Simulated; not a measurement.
# C on the O site in SrO: how the atoms around it move

C on the O site in SrO, a crystal with space group Fm3̄m: charge state +1, in a supercell of 54 atoms whose total spin moment was set to 1 μB. The atoms were relaxed with r²SCAN.

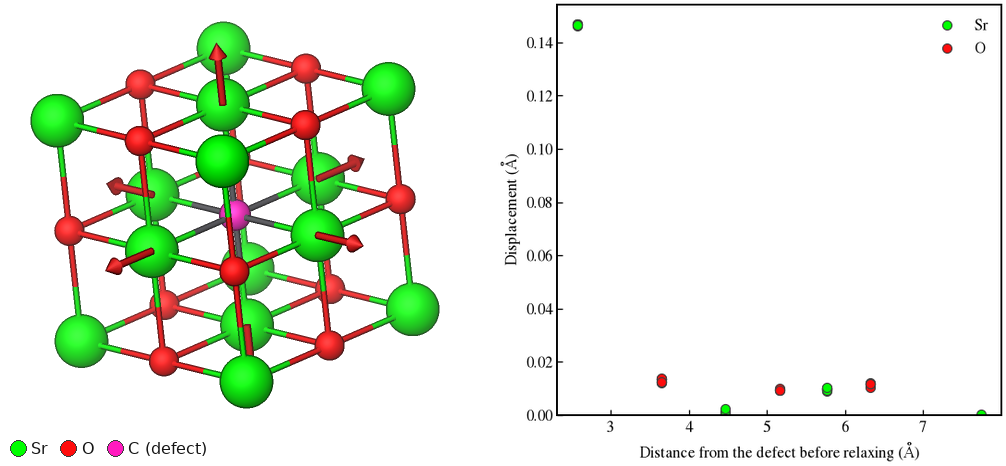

Left: the surroundings of the defect before relaxing, with arrows 10 times as long as the displacements. Right: how far each other atom moves.

The nearest neighbours of the C atom are six Sr. Their distance from it grows from 2.58 to 2.73 Å on average. The largest displacement of another atom is 0.15 Å; beyond 5.5 Å, half the shortest distance between a defect and its periodic image, no atom moves by more than 0.02 Å.

Run time: 6.4 min on 4 threads of Intel Xeon Platinum 8223CL at 3.00GHz (Skylake/Cascade Lake), shared host (relaxation of atoms, r2SCAN, spin-polarised, Sr27CO26, 54 atoms, charge +1, k-mesh 1×1×1, cutoff 500 eV).
